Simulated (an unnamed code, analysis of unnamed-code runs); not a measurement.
# Au_Si in Si (Fd-3m), charge 0, part 2 of 2

Aim: the structure, spin and electronic states of Au_Si in Si (Fd-3m) with charge 0. The model is a cell of 216 host atoms with 1 Si taken out and 1 Au put in.

unnamed code; plane-wave PAW DFT, r2SCAN; relaxation and single points of a defect supercell.

So far: Set-up; Relaxing the atoms, r2SCAN.

## (2) Relaxing the atoms, r2SCAN (continued)

Level of this step: plane-wave PAW DFT, r2SCAN; relaxation of all atoms of a defect supercell (unnamed code).

Relaxation path:

```csv
step,energy less that of the first step (eV),largest force component (eV/Å)
1,0.0000,1.3917
2,-3.4577,0.3926
3,-3.6883,0.0981
4,-3.6899,0.0228
5,-3.6900,0.0015
```

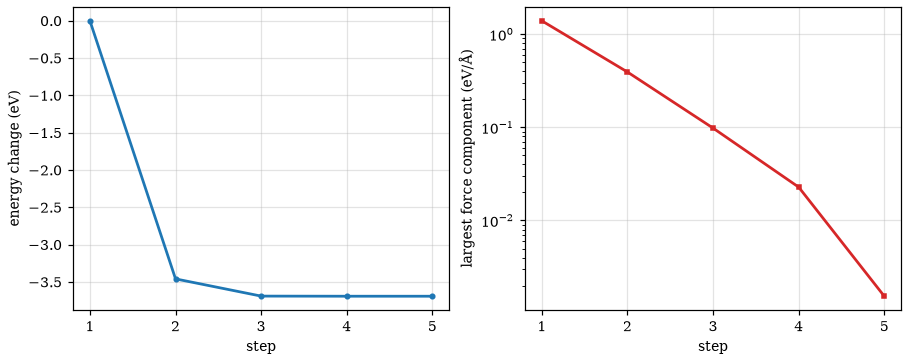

Energy and largest force along the relaxation.

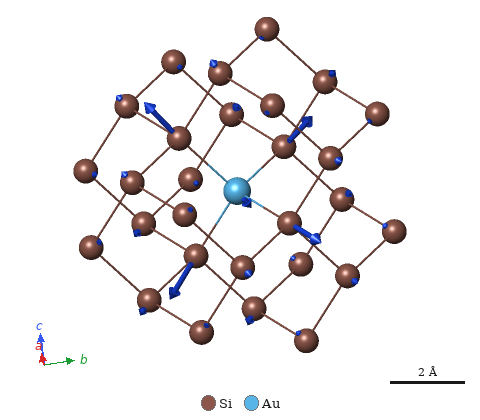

Displacements in the relaxation from the typed sites near the centre, exaggerated, the mean shift taken out; the longest in the cell stands for 0.06 Å.

The atoms that moved most (Å, from the sites as typed, ahead of the random displacement, the mean shift of all atoms taken out):

```csv
atom,dx,dy,dz,length
Si105,-0.033,-0.032,-0.033,0.057
Si107,0.033,-0.029,0.033,0.055
Si106,-0.031,0.030,0.034,0.055
Si108,0.034,0.030,-0.031,0.055
Au109,-0.010,0.007,-0.010,0.016
Si27,-0.011,-0.002,-0.011,0.016
Si185,0.010,-0.001,0.011,0.015
Si170,0.010,0.002,-0.010,0.015
```

The largest force component ends at 0.0015 eV/Å, within the tolerance of 0.01 eV/Å. The energy fell by 3.69 eV, counted from the randomly displaced start.

Neighbours of Au109 at the end:

```csv
atom,distance (Å)
Si105,2.407
Si108,2.408
Si106,2.408
Si107,2.429
Si40,3.845
Si102,3.845
Si31,3.847
Si16,3.857
Si78,3.857
Si39,3.860
Si103,3.860
Si110,3.861
Si112,3.861
Si86,3.869
Si88,3.869
Si111,3.874
```

## (3) Levels and charges at this geometry

This run also reports how far each state near the gap is spread, and the spin density at the nuclei.

q0_M1.point/input.yaml reads:

```yaml
crystal:
  checkpoint: "../q0_M1.relax_smeared.run"
  host: checkpoint
basis:
  ecutwfc: 500
  xc_grid: 2
hamiltonian:
  xc: r2scan
kpoints:
  mp_grid: { grid: [1, 1, 1] }
magnetization:
  spin_polarized: true
  initial_magnetization: 1
  spin_locking: { lock_magnetization: hard }
scf:
  occupations: { method: fermi_dirac, width: 0.01 }
  max_iter: 80
output:
  forces: true
  eigenvalues: true
  charged_corrections:
    epsilon: 13.32
    static_epsilon: 13.32
    defect_position: [0.416667, 0.416667, 0.416667]
  eigenstates: { localisation: true }
  populations: true
  efg: {}
  band_densities: [{ bands: [v1, v1] }, { bands: [c1, c1] }]
  write_density: true
  write_potential: true
  volumetric_format: npy
checkpoint:
  read: "../q0_M1.relax_smeared.run"
  write: "../q0_M1.point.run"
  compress: false
  write_wavefunctions: false
  write_every: 100000
```

On the command line:

```sh
dft run input.yaml --threads 12 --pin off --max-ram 56524MiB --backend cuda --events-out ev --progress --plain --runs-dir out
```

Numbers of over 12 decimals in the logs are rounded to 6 here.

What it wrote:

```text
[...]
crystal.checkpoint: the structure is that of <dir>, a `relax` run, at its step 5: its result, under r2scan at a charge of 0 e; 216 atoms read, 0 with a starting moment; crystal.structure_sha256 for th [...]
Au: output.efg is read without spin–orbit coupling, which moves field gradients at and beside such atoms by some per cent and up to a factor of two; PAW files take it under magnetization.noncollinear  [...]
[...]
Crystal: 216 atoms, lattice volume = 4356.894 Å³
Basis set: ecut = 500 eV, 110699 PW (Γ), exchange–correlation on 240×240×240 points (8 copies of the dense FFT grid, shifted against one another)
[...]
k-points: 1
[...]
SCF iter   1: F=—  HF=-150558.301635 eV  |F-HF|=—  |Δ(HF+E_count)|=         —  Δρ=2.25e-7 (↑2.25e-7 ↓2.23e-7)  dr2=7.27e-9  dr2_τ=6.31e-11  dr2_m=1.16e-11  M=1.000 μB ∫|m|=2.803 μB  β_m=1.20  ethr=2.6 [...]
[...]
SCF 1 converged in 2 iterations: F = -150558.301635 eV  dr2 = 4.11e-9
[...]
SCF converged after 2 iterations
[...]
spilling = 0.009931 (of n_electrons = 879.000000)
--- Band densities, each state counted as filled ---
[...]
```

The job ended after 27 s (1 × NVIDIA GB200 with 12 threads of Arm Neoverse V2, shared host; peak memory 4.6 GiB; 3.9 min of CPU time).

States next to the filling edge at the first k-point, on the run's own zero (eigenstates.tsv). The participation number counts the atoms that a state is spread over, of 216; bands count from 0.

```csv
spin,band,energy (eV),occupation,participation,largest share on,share
down,433,5.552,1.00,148.1,Si129,0.01
down,434,5.553,1.00,148.0,Si36,0.01
down,435,5.974,1.00,116.2,Si107,0.05
down,436,6.025,1.00,182.3,Si105,0.02
down,437,6.025,1.00,182.1,Au109,0.02
down,438,6.447,1.00,20.6,Si107,0.15
down,439,6.760,0.00,14.5,Au109,0.16
down,440,6.761,0.00,14.6,Si105,0.17
down,441,7.035,0.00,179.0,Si167,0.01
down,442,7.035,0.00,169.2,Si187,0.01
down,443,7.035,0.00,175.8,Si163,0.01
up,434,5.546,1.00,148.4,Si177,0.01
up,435,5.959,1.00,107.4,Au109,0.05
up,436,5.960,1.00,107.8,Si105,0.05
up,437,6.019,1.00,176.9,Si107,0.02
up,438,6.405,1.00,25.7,Au109,0.12
up,439,6.407,1.00,25.5,Si105,0.12
up,440,6.729,0.00,14.2,Si107,0.18
up,441,7.033,0.00,168.3,Si191,0.01
up,442,7.033,0.00,173.9,Si216,0.01
up,443,7.034,0.00,175.7,Si163,0.01
up,444,7.034,0.00,169.2,Si187,0.01
```

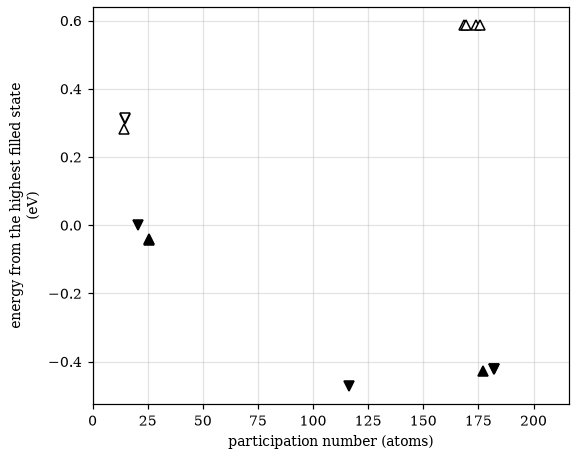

States next to the filling edge at the first k-point: energy against spread. Filled marks are occupied, open marks empty; triangles up and down are the spins.

Under r2SCAN at the zone centre alone, the highest filled state is spin down, spread over 21 of 216 atoms, and the lowest empty one, 0.28 eV above it, is spin up, spread over 14 of 216 atoms.

The largest moments in the atoms' spheres: Si107 -0.11, Si108 0.09, Si106 0.09, Si105 0.09, Au109 0.05, Si12 0.02 μB.

From the caveats of place-levels on the r2SCAN run of this state at the zone centre alone, each cut to its opening words:

- charge 0 (1 μB): its only k-point is the zone centre, where a defect's energies can be off by tenths of an eV or more
- charge 0 (1 μB): flagged: stability check not made

## (4) What came out

| Quantity | Value |
| --- | --- |
| charge | 0 |
| total moment | 1.00 μB, locked in the input |
| energy gained in the first finished relaxation of this state as set up | 3.69 eV, from the randomly displaced start |
| largest displacement from the ideal sites | 0.06 Å |
| neighbours of Au109 | Si 2.41, Si 2.41, Si 2.41, Si 2.43, Si 3.84, Si 3.84, Si 3.85, Si 3.86, Si 3.86, Si 3.86, Si 3.86, Si 3.86, Si 3.86, Si 3.87 Å |
| move of Au109 off its site | 0.02 Å |
| highest filled state at the first k-point | spin down, spread over 21 of 216 atoms |
| lowest empty state at the first k-point | 0.28 eV above it, spin up, spread over 14 of 216 atoms |

What this shows: At charge 0 the cell relaxes by 3.69 eV from its start (a figure that depends in part on that start) in its first finished relaxation; after the last one (r2SCAN) atoms stand up to 0.06 Å from the ideal sites; at the first k-point the highest filled state is spread over 21 of 216 atoms and the lowest empty one lies 0.28 eV above it. place-levels (r2SCAN) holds charge 0 at 1 μB, and puts (0/−1) at 0.57 eV above the valence top, with a gap of 0.77 eV. The energy fell by 3.690 eV from the randomly displaced start; against the sites as typed, Si105 ends farthest off, by 0.06 Å, once the mean shift is taken out. Limits: r2SCAN makes the gap too small and tends to spread out bound carriers; spin–orbit coupling, which can matter with heavy atoms, is left out.

[Logs are printed without paths, hosts, clocks, repeated set-up lines and the standing remarks that a program may print on its own settings, such as how far it seeks lower states.]

[Hosts, paths, dates, database ids (printed as entryN), source tags and the programs' standing remarks are cut or masked in the printed files.]

[A defect's name tells the site on which it was built; relaxed atoms can leave that site.]

[For some hosts the program warned that the k-mesh of the response run may be too coarse for force constants and the static dielectric constant; such warnings are not shown here.]
